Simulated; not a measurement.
**Pt (110): surface energy and levels**

The task, for Pt: cut the (110) surface, relax it and get its surface energy and levels.

Program: an electronic-structure code. Level of theory: DFT PBEsol, scalar-relativistic, plane waves, PAW. These are calculated values, not measurements.

1 further run of the same task is left out (set aside as unsound or not needed).

### 1 The system as given

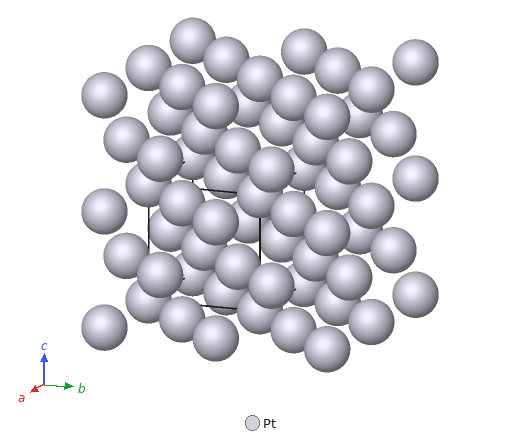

Start, viewed slightly off an axis; platinum light grey. 2×2×2 cells are drawn. Atoms on the faces are drawn again on the opposite ones. The cell drawn here is the conventional one.

As a file:

```xyz
1
Lattice="0.0000 1.9590 1.9590 1.9590 0.0000 1.9590 1.9590 1.9590 0.0000" Properties=species:S:1:pos:R:3 pbc="T T T"
Pt    0.0000    0.0000    0.0000
```

It is the result of an earlier relaxation at this level (volume 15.04 Å³/atom; gap on the mesh: none (metal)).

### 2 Bulk reference on the slab's mesh

input.yaml reads:

```yaml
crystal:
  lattice:
    - [2.7705009795, 0.0, 0.0]
    - [0.0, 3.9180800598, 0.0]
    - [1.3852504897, 1.9590400299, 1.3852504897]
  atoms:
    - { symbol: Pt, position: [0.0, 0.0, 0.0] }
basis:
  ecutwfc: 420
kpoints:
  mp_grid: { grid: [12, 9, 24] }
hamiltonian:
  xc: pbesol
scf:
  occupations: { method: gaussian, width: 0.1 }
output:
  forces: true
  stress: true
  eigenvalues: true
```

Command:

```console
$ dft run input.yaml --threads 2 --pin off --max-ram 5120MiB --backend cpu --events-out ev --progress --plain --runs-dir out
```

The program printed, shortened:

```text
Warning: crystal.symmetry: narrowed to the stabiliser of the k-point mesh — unitary ops 48 → 4; excluded 44 operations that carry a point of the 12×9×24 mesh (shift [0, 0, 0]) off the mesh (the run samples exactly the mesh kpoints.mp_grid names, as under crystal.symmetry.detect: false, [...]
Warning: RAYON_NUM_THREADS=2 ignored (pool sized by the plan → 2); use --threads N
[...]
Pseudopotentials: kind: paw
Pseudopotential: Pt, paw, valence charge 18, recommended cutoff 420 eV (normal), Pt.paw
Functional definition: PBEsol
[...]
Crystal: 1 atoms, lattice volume = 15.037 Å³
Basis set: ecut = 420 eV, 283 PW (Γ), exchange–correlation on 40×54×40 points (8 copies of the dense FFT grid, shifted against one another)
Bands: 13, of which v1, the nominal top of the filled ones, is band 9 counted from 1 (8 counted from 0)
Symmetry: 4 space group operations
k-points: 709 of 2592
[...]
SCF iter   6: F=-12383.824460 eV  HF=-12383.824460 eV  |F-HF|=1.47e-10  |Δ(HF+E_count)|=   2.80e-9  Δρ=2.25e-6  dr2=3.85e-10  ethr=6.47e-11  ⟨swp⟩=1.9  Hψ=28198  notcnv=0
[...]
SCF converged after 6 iterations
Free energy (F): -12383.824460 eV
[...]
E sigma→0 (E₀):  -12383.819549 eV
Entropy (-TS):   -0.009822 eV (-9.822 meV/atom)
Fermi energy:    23.317652 eV
[...]
--- Forces (eV/Å), atoms counted from 1 ---
  atom   1  Pt    -0.00000000     0.00000000     0.00000000
[...]
--- Stress (GPa, compression-positive) ---
       -0.283610      -0.000000      -0.000000
       -0.000000       0.071436       0.171236
       -0.000000       0.171236       0.275036
  P = ⅓ Tr σ = 0.0210 GPa (0.210 kbar)
--- Band table (eV; the first three rows and the last of 709) ---
  k-point 0: bands = ["-75.2478", "-29.1990", "-29.1946", "-29.1908", "12.9814", "19.4833", "19.4840", "19.4871", "21.6788", "21.6807", "37.8726", "42.8203", "42.8245"]
[...]
```

Wall time 8.1 s (2 threads of Intel Xeon at 2.50GHz (Skylake/Cascade Lake), shared host); peak memory 0.43 GiB.

Bulk reference and slab share their plane, in-plane mesh and smearing. Its energy with the smearing taken to zero: -12383.8195 eV/atom.

### 3 The (110) slab

Miller indices refer to the conventional cell of the relaxed bulk, Fm-3m (No. 225): a = 3.918 Å, b = 3.918 Å, c = 3.918 Å, α = 90.00°, β = 90.00°, γ = 90.00°.

Cut from the relaxed bulk: a (110) slab, 12.5 Å thick as cut, with 15 Å of vacuum; its outer planes are Pt (top) and Pt (bottom).

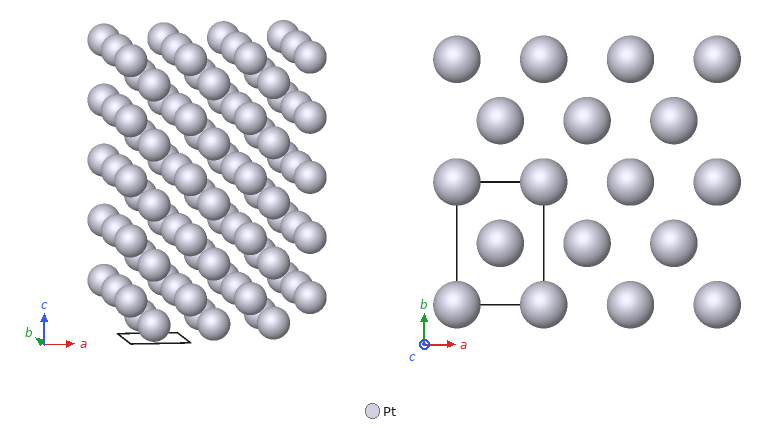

The slab as cut, seen from the side (left, normal up) and from above (right); platinum light grey. 3×2 surface cells are drawn, with atoms on the cell's edges repeated; the outline under the slab is one cell, and the vacuum is left out.

### 4 The slab as cut, atoms at the bulk's places

The cell repeats along c, and a dipole correction in the vacuum removes the field between the copies.

input.yaml reads:

```yaml
crystal:
  lattice:
    - [2.7705009795, 0.0, 0.0]
    - [0.0, 3.9180800598, 0.0]
    - [0.0, 0.0, 27.4672544077]
  atoms:
    - { symbol: Pt, position: [0.5, 0.5, 0.2730524096] }
    - { symbol: Pt, position: [0.0, 0.0, 0.3234852074] }
    - { symbol: Pt, position: [0.5, 0.5, 0.3739180053] }
    - { symbol: Pt, position: [0.0, 0.0, 0.4243508032] }
    - { symbol: Pt, position: [0.5, 0.5, 0.4747836011] }
    - { symbol: Pt, position: [0.0, 0.0, 0.5252163989] }
    - { symbol: Pt, position: [0.5, 0.5, 0.5756491968] }
    - { symbol: Pt, position: [0.0, 0.0, 0.6260819947] }
    - { symbol: Pt, position: [0.5, 0.5, 0.6765147926] }
    - { symbol: Pt, position: [0.0, 0.0, 0.7269475904] }
basis:
  ecutwfc: 420
kpoints:
  mp_grid: { grid: [12, 9, 1] }
hamiltonian:
  xc: pbesol
scf:
  occupations: { method: gaussian, width: 0.1 }
output:
  forces: true
  stress: true
  eigenvalues: true
  write_density: true
  write_potential: true
  elf: true
  volumetric_format: npy
efield:
  axis: 3
  dipole_correction: true
```

Command:

```console
$ dft run input.yaml --threads 2 --pin off --max-ram 5120MiB --backend cpu --events-out ev --progress --plain --runs-dir out
```

The program printed:

```text
Warning: RAYON_NUM_THREADS=2 ignored (pool sized by the plan → 2); use --threads N
Engine: dft, x86_64-unknown-linux-gnu
Pseudopotentials: kind: paw
Pseudopotential: Pt, paw, valence charge 18, recommended cutoff 420 eV (normal), Pt.paw
Functional definition: PBEsol
  exchange = pbesol_x
  correlation = pbesol_c
Crystal: 10 atoms, lattice volume = 298.158 Å³
Basis set: ecut = 420 eV, 5819 PW (Γ), exchange–correlation on 40×54×384 points (8 copies of the dense FFT grid, shifted against one another)
Bands: 108, of which v1, the nominal top of the filled ones, is band 90 counted from 1 (89 counted from 0)
Symmetry: 4 space group operations
k-points: 35 of 108
Non-local potential: Pt, projectors of the file, l = 0: 3, l = 1: 2, l = 2: 2, l = 3: 1
PAW form: soft (Blöchl's): semilocal exchange-correlation on the pseudo side does not see the compensation charge
PAW frozen core: Pt, regenerated for the run's functional, and the local potential with it (the file was generated under x = pbe(κ = 0.804, μ = 0.2195149727645171), c = pbe(β = 0.06672455060314922))
PAW one-centre angular grid: Pt, 590 points (default); XC on 64 Gauss nodes
Initial density: superposition of atomic densities (neutral atoms: chi_scale 0, normalization atom), corrected by the library's trained network
Initial wavefunctions: pseudopotential atomic-orbital guess
Functional: x = pbesol(κ = 0.804, μ = 0.12345679012345678), c = pbesol(β = 0.046)
SCF iter   1: F=—  HF=-123835.140726 eV  |F-HF|=—  |Δ(HF+E_count)|=         —  Δρ=1.97e-2  dr2=1.85e1  ethr=1.77e-3  p=0.000 e·Å  D=5.42e-13 V/Å  ΔV_dip=-0.00 eV  dr2_dipole=1.09e-7  V_vac-E_F(+/−)=4.95/4.95 eV  ⟨swp⟩=7.7  Hψ=15969  notcnv=0  defer=98
efield: sawtooth ramp at fractional position 0.9500 (placed from the atoms, in the widest stretch of the axis that holds none; the zero of the levels goes with the place), width 0.1000; the density the first Hamiltonian is built on has a dipole p = 0.000 e·Å; the dipole correction subtracts the counter field D = 5.42e-13 V/Å, which shifts the + side's vacuum level by -0.00 eV against the − side's; the planar-averaged density in the ramp window peaks in size at 8.2e-6 e/Å³
preconditioner: auto → LDOS  [metal: Δε(μ)=0.004 eV  Ē_g=7.502 eV  σ=0.100 eV  W_gap=0.02  n_scr=72 (ndim 8)  ℏωp=21.5 eV  f_vac=0.449  D(μ)=20.53/eV (n_scr^D=232)  β→1.0]
SCF iter   2: F=—  HF=-123834.933126 eV  |F-HF|=—  |Δ(HF+E_count)|=   2.08e-1  Δρ=7.21e-3  dr2=7.59e-1  ethr=1.77e-3  p=-0.000 e·Å  D=-9.06e-6 V/Å  ΔV_dip=0.00 eV  dr2_dipole=6.98e-10  V_vac-E_F(+/−)=5.27/5.27 eV  ⟨swp⟩=2.2  Hψ=4647  notcnv=0  defer=259
SCF iter   3: F=—  HF=-123834.927978 eV  |F-HF|=—  |Δ(HF+E_count)|=   5.15e-3  Δρ=3.82e-3  dr2=1.10e-1  ethr=4.22e-4  p=0.000 e·Å  D=2.51e-5 V/Å  ΔV_dip=-0.00 eV  dr2_dipole=1.15e-6  V_vac-E_F(+/−)=5.30/5.30 eV  ⟨swp⟩=2.1  Hψ=4065  notcnv=0  defer=287
SCF iter   4: F=—  HF=-123834.917405 eV  |F-HF|=—  |Δ(HF+E_count)|=   1.06e-2  Δρ=9.52e-4  dr2=6.06e-3  ethr=6.13e-5  p=-0.000 e·Å  D=-1.07e-6 V/Å  ΔV_dip=0.00 eV  dr2_dipole=4.49e-8  V_vac-E_F(+/−)=5.35/5.35 eV  ⟨swp⟩=1.8  Hψ=4472  notcnv=0  defer=287
SCF iter   5: F=—  HF=-123834.917660 eV  |F-HF|=—  |Δ(HF+E_count)|=   2.55e-4  Δρ=5.04e-4  dr2=2.45e-3  ethr=3.37e-6  p=0.000 e·Å  D=5.12e-6 V/Å  ΔV_dip=-0.00 eV  dr2_dipole=2.30e-8  V_vac-E_F(+/−)=5.36/5.36 eV  ⟨swp⟩=2.1  Hψ=5335  notcnv=0  defer=287
SCF iter   6: F=—  HF=-123834.917463 eV  |F-HF|=—  |Δ(HF+E_count)|=   1.97e-4  Δρ=2.50e-4  dr2=3.77e-4  ethr=1.36e-6  p=0.000 e·Å  D=1.48e-6 V/Å  ΔV_dip=-0.00 eV  dr2_dipole=4.36e-10  V_vac-E_F(+/−)=5.37/5.37 eV  ⟨swp⟩=2.0  Hψ=4632  notcnv=0  defer=287
SCF iter   7: F=—  HF=-123834.917457 eV  |F-HF|=—  |Δ(HF+E_count)|=   6.18e-6  Δρ=8.15e-5  dr2=3.17e-5  ethr=2.09e-7  p=-0.000 e·Å  D=-3.26e-7 V/Å  ΔV_dip=0.00 eV  dr2_dipole=4.72e-9  V_vac-E_F(+/−)=5.38/5.38 eV  ⟨swp⟩=2.1  Hψ=5129  notcnv=0  defer=287
SCF iter   8: F=—  HF=-123834.917121 eV  |F-HF|=—  |Δ(HF+E_count)|=   3.36e-4  Δρ=2.80e-5  dr2=7.24e-6  ethr=1.76e-8  p=0.000 e·Å  D=1.43e-7 V/Å  ΔV_dip=-0.00 eV  dr2_dipole=2.77e-10  V_vac-E_F(+/−)=5.38/5.38 eV  ⟨swp⟩=2.4  Hψ=5785  notcnv=0  defer=255
SCF iter   9: F=—  HF=-123834.917122 eV  |F-HF|=—  |Δ(HF+E_count)|=   7.60e-7  Δρ=1.46e-5  dr2=1.79e-6  ethr=4.02e-9  p=0.000 e·Å  D=3.86e-8 V/Å  ΔV_dip=-0.00 eV  dr2_dipole=1.73e-10  V_vac-E_F(+/−)=5.38/5.38 eV  ⟨swp⟩=1.9  Hψ=4554  notcnv=0  defer=255
SCF iter  10: F=—  HF=-123834.917122 eV  |F-HF|=—  |Δ(HF+E_count)|=   4.29e-8  Δρ=5.59e-6  dr2=1.53e-7  ethr=9.96e-10  p=0.000 e·Å  D=6.36e-8 V/Å  ΔV_dip=-0.00 eV  dr2_dipole=1.07e-11  V_vac-E_F(+/−)=5.38/5.38 eV  ⟨swp⟩=1.7  Hψ=4223  notcnv=0  defer=255
SCF iter  11: F=-123834.917122 eV  HF=-123834.917122 eV  |F-HF|=5.19e-8  |Δ(HF+E_count)|=   7.62e-8  Δρ=1.61e-6  dr2=4.32e-8  ethr=5.56e-11  p=-0.000 e·Å  D=-2.79e-8 V/Å  ΔV_dip=0.00 eV  dr2_dipole=1.50e-11  V_vac-E_F(+/−)=5.38/5.38 eV  ⟨swp⟩=19.6  Hψ=31954  notcnv=0
SCF 1 converged in 11 iterations: F = -123834.917122 eV  dr2 = 4.32e-8
WARN: The output density's exchange-correlation potential varies sharply where the density is thin. Do not read a vacuum level from v_tot or v_xc, or from such a field of the output density. On a cell that repeats whose density bears no net charge and no dipole along the vacuum's axis use v_es (v_loc + v_h of the components); under efield.dipole_correction with no amplitude use v_es + v_field, which holds any external_charges[].barrier, or the levels of the report's work_function block, which leave it out; under a non-zero efield.amplitude the vacuum is tilted and has no level; on a cell that repeats and bears such a dipole with no correction it is tilted too, and efield.dipole_correction with no amplitude gives each side of its ramp a level where efield: is served; in a cell that repeats whose density bears a net charge (total_charge, or a fill off its count) it is curved and has none; of a slab under crystal.periodic whose density bears no net charge use v_es, which has a level on each side, short of where the two are joined; of another it falls or rises all the way out and has none; of a slab beside external_charges read slab_vacuum_level instead, which it has where they leave it neutral. The grid or the basis barely resolves most such structure, and the values can differ between equally converged runs; as a rule a tighter scf.convergence.dr2_threshold does not remove it. Where the density itself ripples (under the LDA too) a higher basis.ecutwfc lessens it. The files hold the spikes' plane waves up to the density's cutoff. Files: v_tot_of_output_density and the like, and their columns of v_z.tsv (output.write_potential); v_xc_of_output_density and the like, and their columns of v_comp_z.tsv (output.write_potential_components). Measured: with its Gaussian average of σ = 0.25 Å subtracted twice, the exchange-correlation potential is over 0.1 eV at 20 of the grid points where the equally averaged density (valence and model cores) is under 1e-3 e/Å³, and 0.176 eV at the most among them, at an averaged density of 1.0e-8 e/Å³. The input density's (outcome.potential() and, of a run that writes arrays, v_tot and v_xc) is over 0.1 eV, so measured, at 309 points of its own thin density, 0.135 eV at the most. See output.write_potential in the manual, Limitations
SCF converged after 11 iterations
Free energy (F): -123834.917122 eV
Harris-Foulkes:  -123834.917122 eV  (|F-HF|=5.19e-8)
Internal energy: -123834.818292 eV  (E = F + TS)
E sigma→0 (E₀):  -123834.867707 eV
Entropy (-TS):   -0.098830 eV (-9.883 meV/atom)
Fermi energy:    9.048141 eV
Dipole field:    D = -0.000004 V/Å  (p = -0.000007 e·Å, saw-weighted, corrected)
Work function:   Φ+ = 5.3812 eV   Φ− = 5.3811 eV
Levels:          The Fermi level and band energies are counted from a zero that moves with the ramp; work functions are not
--- Per-component energies (eV) ---
  E_band       = -3830.209870
  E_kinetic    = 6372.268435
  E_local      = -319480.632803  (includes V_loc(G=0)·N_el)
  E_nonlocal   = 2032.428067
  E_hartree    = 156586.422765
  E_xc         = -2597.535787
  E_vxc        = -3016.176905  (∫ρ·V_xc dr)
  E_paw        = -93163.922620  (= ΣΔE_a)
  E_vpaw       = -2910.980235  (= ΣTr[D̂ρ^β])
  E_aug_tail   = 0.001911  (compensation charges beyond the density's cutoff)
  E_efield     = 0.000000  (sawtooth field / dipole correction)
  E_vefield    = 0.000000  (∫n·V_field dr)
  E_ewald      = 126413.281927
  E_core_change = 2.869812  (= ΣΔE_core)
  E_smearing   = -0.098830  (= −TS)
  E_closure    = 0.000000  (closes the sum)
  Σ components = -123834.917122   (vs F -123834.917122, Δ=0.00e0)
--- Forces (eV/Å), atoms counted from 1 ---
  atom   1  Pt    -0.00000000    -0.00000000     1.00597927
  atom   2  Pt     0.00000000    -0.00000000    -1.01955228
  atom   3  Pt     0.00000000    -0.00000000    -0.01671224
  atom   4  Pt    -0.00000000     0.00000000     0.16667441
  atom   5  Pt    -0.00000000    -0.00000000    -0.11096995
  atom   6  Pt     0.00000000     0.00000000     0.11097150
  atom   7  Pt     0.00000000    -0.00000000    -0.16667381
  atom   8  Pt    -0.00000000    -0.00000000     0.01671005
  atom   9  Pt     0.00000000     0.00000000     1.01954899
  atom  10  Pt     0.00000000    -0.00000000    -1.00597688
  max |Σ_I F_I| component: 9.54e-7 eV/Å
--- Stress (GPa, compression-positive) ---
       -4.519936      -0.000000      -0.000000
       -0.000000      -2.812773       0.000000
       -0.000000       0.000000      -1.654353
  P = ⅓ Tr σ = -2.9957 GPa (-29.957 kbar)
--- Band table (eV; the first three rows and the last of 35) ---
  k-point 0: bands = ["-89.5724", "-89.5723", "-89.5087", "-89.4861", "-89.4681", "-89.4678", "-89.3875", "-89.3875", "-88.5864", "-88.5864", "-43.9096", "-43.8780", "-43.8310", "-43.8021", "-43.7976", "-43.7572", "-43.6905", "-43.6901", "-43.6659", "-43.6650", "-43.6556", "-43.6108", "-43.6006", "-43.5559", "-43.5546", "-43.5520", "-43.5142", "-43.5096", "-43.4832", "-43.4739", "-43.4605", "-43.4562", "-43.4562", "-43.4430", "-42.8000", "-42.8000", "-42.7500", "-42.7500", "-42.6396", "-42.6396", "-1.0282", "-0.2888", "0.7815", "1.9606", "2.0792", "2.4765", "2.5328", "2.9315", "2.9667", "3.1699", "3.5800", "3.5950", "4.1259", "4.3790", "4.4150", "4.7146", "4.7422", "4.8276", "5.0304", "5.1439", "5.3091", "5.3225", "5.3649", "5.3953", "5.5514", "5.6013", "5.9554", "5.9796", "6.0103", "6.0753", "6.5166", "6.5539", "6.6597", "6.8322", "6.8519", "6.9298", "7.2742", "7.2817", "7.3816", "7.4443", "7.5904", "7.7567", "7.9082", "7.9162", "7.9406", "8.2607", "8.3795", "8.5341", "8.7618", "9.0221", "9.0513", "9.0974", "9.1110", "9.3803", "9.5200", "10.2263", "11.5867", "11.6686", "12.9858", "13.4561", "14.0220", "14.6857", "14.7777", "15.4806", "16.0835", "16.2682", "17.6094", "17.6104"]
  k-point 1: bands = ["-89.5722", "-89.5720", "-89.5077", "-89.4860", "-89.4689", "-89.4683", "-89.3875", "-89.3875", "-88.5864", "-88.5864", "-43.8999", "-43.8795", "-43.8449", "-43.8291", "-43.8142", "-43.7198", "-43.7048", "-43.6746", "-43.6607", "-43.6536", "-43.6523", "-43.6083", "-43.5880", "-43.5770", "-43.5558", "-43.5422", "-43.5120", "-43.5027", "-43.4949", "-43.4878", "-43.4575", "-43.4575", "-43.4532", "-43.4458", "-42.8003", "-42.8003", "-42.7508", "-42.7508", "-42.6388", "-42.6388", "-0.8658", "-0.1471", "0.8678", "1.9240", "2.1392", "2.5253", "2.5960", "2.7426", "2.9391", "3.1565", "3.4017", "3.5733", "4.1524", "4.6021", "4.6328", "4.7119", "4.8205", "4.9389", "5.1158", "5.2424", "5.3452", "5.3788", "5.4300", "5.5403", "5.6049", "5.6401", "5.8775", "5.8953", "6.0424", "6.0456", "6.1001", "6.3439", "6.6508", "6.7206", "6.9847", "7.1583", "7.2552", "7.3184", "7.3348", "7.4978", "7.6314", "7.6399", "7.7297", "7.8972", "8.1215", "8.1691", "8.3946", "8.6587", "8.7255", "8.9060", "8.9863", "9.0892", "9.1693", "9.3690", "9.3848", "10.1973", "10.9050", "11.6004", "12.5714", "13.0900", "14.1801", "14.2820", "14.9089", "14.9702", "15.9071", "16.3727", "16.5742", "17.3237"]
  k-point 2: bands = ["-89.5715", "-89.5714", "-89.5049", "-89.4862", "-89.4711", "-89.4696", "-89.3877", "-89.3877", "-88.5865", "-88.5865", "-43.8942", "-43.8820", "-43.8585", "-43.8566", "-43.8354", "-43.7374", "-43.6712", "-43.6488", "-43.6473", "-43.6430", "-43.6144", "-43.6124", "-43.6011", "-43.5609", "-43.5555", "-43.5445", "-43.5193", "-43.5171", "-43.5012", "-43.4960", "-43.4607", "-43.4607", "-43.4523", "-43.4523", "-42.8012", "-42.8012", "-42.7525", "-42.7525", "-42.6368", "-42.6368", "-0.3921", "0.2617", "1.1040", "1.8401", "2.2855", "2.3693", "2.6126", "2.7030", "2.7887", "3.1870", "3.2964", "3.6052", "4.3180", "4.6467", "4.8120", "4.9286", "4.9750", "5.1538", "5.2743", "5.2863", "5.5662", "5.5770", "5.5901", "5.6316", "5.6973", "5.7426", "5.7549", "5.8214", "5.8232", "5.9946", "6.2181", "6.3815", "6.3997", "6.4724", "6.8541", "7.0436", "7.0531", "7.3326", "7.3901", "7.5265", "7.5343", "7.7713", "7.8155", "7.8168", "8.2119", "8.2965", "8.4086", "8.4394", "8.7060", "8.8166", "9.0690", "9.0993", "9.1223", "9.2815", "9.2822", "9.4952", "10.1820", "10.9805", "11.6465", "12.4545", "13.1538", "13.6871", "14.6385", "15.1327", "15.5233", "15.7604", "16.6305", "17.2823"]
  k-point 34: bands = ["-89.5590", "-89.5590", "-89.4816", "-89.4816", "-89.4626", "-89.4626", "-89.3767", "-89.3767", "-88.5752", "-88.5752", "-43.9504", "-43.9504", "-43.9182", "-43.9182", "-43.8558", "-43.8558", "-43.7968", "-43.7968", "-43.7564", "-43.7564", "-43.6873", "-43.6873", "-43.6291", "-43.6291", "-43.6008", "-43.6008", "-43.5877", "-43.5877", "-43.5658", "-43.5658", "-43.5450", "-43.5450", "-43.4431", "-43.4431", "-43.0364", "-43.0364", "-42.7353", "-42.7353", "-42.6190", "-42.6190", "1.8906", "1.8906", "2.5054", "2.5054", "3.2523", "3.2523", "3.4275", "3.4275", "3.7900", "3.7900", "4.0325", "4.0325", "4.4885", "4.4885", "4.6363", "4.6363", "4.9536", "4.9536", "5.0133", "5.0133", "5.2843", "5.2843", "5.3701", "5.3701", "5.4380", "5.4380", "5.9331", "5.9331", "6.1325", "6.1325", "6.7151", "6.7151", "7.0559", "7.0559", "7.2131", "7.2131", "7.6534", "7.6534", "8.4691", "8.4691", "8.9362", "8.9362", "8.9589", "8.9589", "9.0262", "9.0262", "9.1876", "9.1876", "9.4020", "9.4020", "9.8580", "9.8580", "11.3726", "11.3726", "13.0647", "13.0647", "14.4555", "14.4555", "14.8078", "14.8078", "14.8703", "14.8703", "14.9550", "14.9550", "15.0443", "15.0443", "15.6029", "15.6029"]
```

It took 2.2 min on 2 threads of Intel Xeon at 2.50GHz (Skylake/Cascade Lake), shared host; peak memory 1.1 GiB.

This gives work function 5.38 eV.

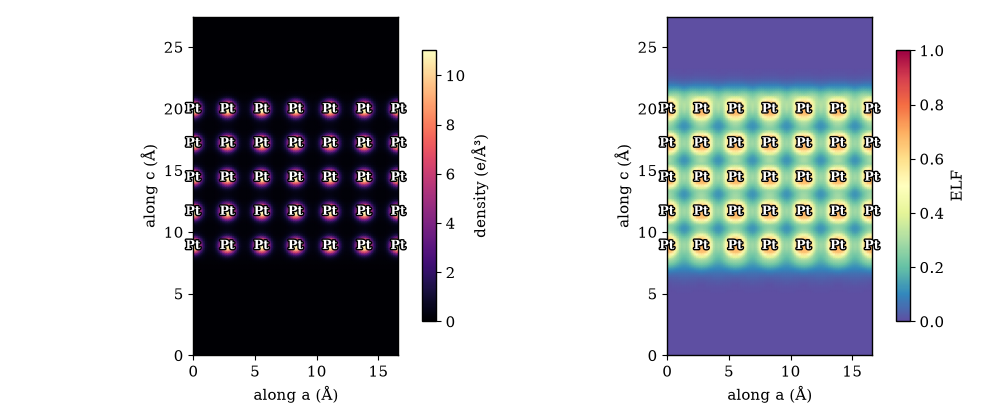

Density (left) and ELF (right) in a lattice plane of the grid's cell (edges 2.77 and 27.47 Å, at 0.000 of the third edge), which holds Pt. Only atoms in the plane are labelled. Both are smooth fields of the valence electrons: close to the nuclei they are not physical.

(Part 1 of 2 ends here.)
